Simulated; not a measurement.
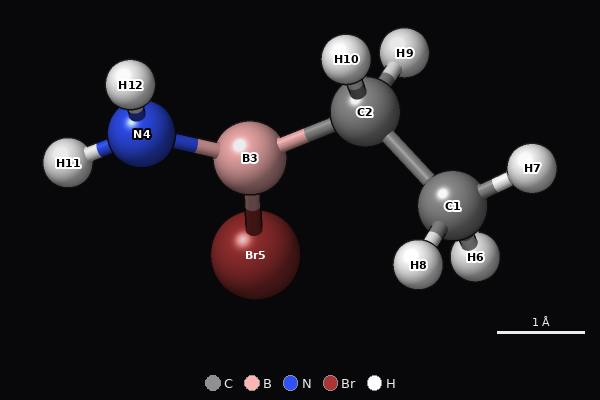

The structure (ball-and-stick view, seen at a tilt; atoms are numbered from 1 in the order of the input).

# Single-point calculation of C$_{2}$H$_{7}$BBrN (charge −1)

- system: C$_{2}$H$_{7}$BBrN, charge −1, multiplicity 2
- method: UKS B2GP-PLYP/aug-pcseg-2

The geometry comes from this level: PBE0-D4/def2-TZVP.

## The input
```yaml
crystal:
  periodic: [false, false, false]
  atoms:
    - {symbol: C, position_ang: [-1.664752, -0.027697, -0.213438]}
    - {symbol: C, position_ang: [-0.252023, -0.554116, -0.464539]}
    - {symbol: B, position_ang: [0.893020, 0.405264, 0.008203]}
    - {symbol: N, position_ang: [1.901008, 0.037709, 0.886184]}
    - {symbol: Br, position_ang: [0.947493, 2.237320, -0.667410]}
    - {symbol: H, position_ang: [-1.818246, 0.932313, -0.710066]}
    - {symbol: H, position_ang: [-2.419522, -0.723933, -0.585729]}
    - {symbol: H, position_ang: [-1.849551, 0.122578, 0.853242]}
    - {symbol: H, position_ang: [-0.120626, -0.723178, -1.540700]}
    - {symbol: H, position_ang: [-0.129013, -1.534338, 0.011472]}
    - {symbol: H, position_ang: [2.638955, 0.657804, 1.172368]}
    - {symbol: H, position_ang: [1.950255, -0.884824, 1.284414]}
basis:
  gaussian: {orbitals: aug-pcseg-2}
total_charge: -1
magnetization: {spin_polarized: true, initial_magnetization: 1}
hamiltonian: {xc: {name: B2GP-PLYP}}
```

Launch command:
```bash
dft run in.yaml --threads 4 --pin off --events-out ev --progress --plain --max-ram 10444MiB
```

## Log
```
Functional definition: B2GP-PLYP
  name "B2GP-PLYP"
  cite "Karton, Tarnopolsky, Lamère, Schatz & Martin, J. Phys. Chem. A 112, 12868 (2008) doi:10.1021/jp801805p"
  cite "Becke, Phys. Rev. A 38, 3098 (1988) doi:10.1103/PhysRevA.38.3098"
  cite "Lee, Yang & Parr, Phys. Rev. B 37, 785 (1988) doi:10.1103/PhysRevB.37.785"
  parameter a = 0.65
  parameter c = 0.36
  exchange = (1 - a)*b88_x + a*exact_x
  correlation = (1 - c)*lyp_c + c*(mp2_os + mp2_ss)
2438 factors; integrals over basis functions are off by at most 1.1e-3 eV
mean field evaluation 1: about -74371.4050 eV, gradient 3.1e1 eV
mean field evaluation 2: about -74371.5037 eV, gradient 3.1e1 eV
mean field evaluation 4: about -74376.1781 eV, gradient 2.5e0 eV
mean field evaluation 8: about -74376.2816 eV, gradient 2.0e-1 eV
mean field evaluation 16: about -74376.2939 eV, gradient 1.8e-2 eV
mean field evaluation 32: about -74376.2942 eV, gradient 1.4e-4 eV
mean field evaluation 64: about -74376.2494 eV, gradient 8.4e-1 eV
mean field evaluation 96: about -74376.2941 eV, gradient 7.0e-2 eV
a density is far from that of the atoms, so the factors are made again for it
2506 factors; integrals over basis functions are off by at most 1.1e-3 eV
mean field evaluation 128: about -74376.2941 eV, gradient 5.6e-5 eV
mean field evaluation 160: about -74376.2941 eV, gradient 4.3e-4 eV
mean field evaluation 192: about -74376.2506 eV, gradient 7.1e-1 eV
mean field evaluation 224: about -74376.2066 eV, gradient 2.1e0 eV
mean field evaluation 256: about -74376.2318 eV, gradient 2.4e0 eV
mean field -74376.29414540 eV, -2733.2783957806 hartree, gradient 2.5e-6 eV, S^2 0.750033; 12 other end points of the search recorded, 0 dependent functions left out
13 core orbitals not correlated: weight in the atoms' cores, before any rotation towards them, 1.000 or more for the frozen orbitals, at most 0.000 for the correlated occupied ones
reference -74376.29425684 eV, -2733.2783998761 hartree; 21, 20 occupied and 370, 371 virtual orbitals, 2506 factors
second order -28.08361004 eV of doubles, -0.00000000 eV of singles
Total energy: -74386.40435646 eV, -2733.6499391840 hartree
```

## Key numbers

| quantity | value |
| --- | --- |
| outcome | converged |
| total energy | −74386.4044 eV |
| mean-field energy | −74376.2943 eV |
| ⟨S²⟩ | 0.750 |
| SCF solution under orbital rotations | stable |
| hardware | 4 threads of Arm Neoverse V2, 23 GiB of memory available, shared host |
| wall time | 6.3 min (CPU time 25 min) |
| peak memory | 3.7 GiB |
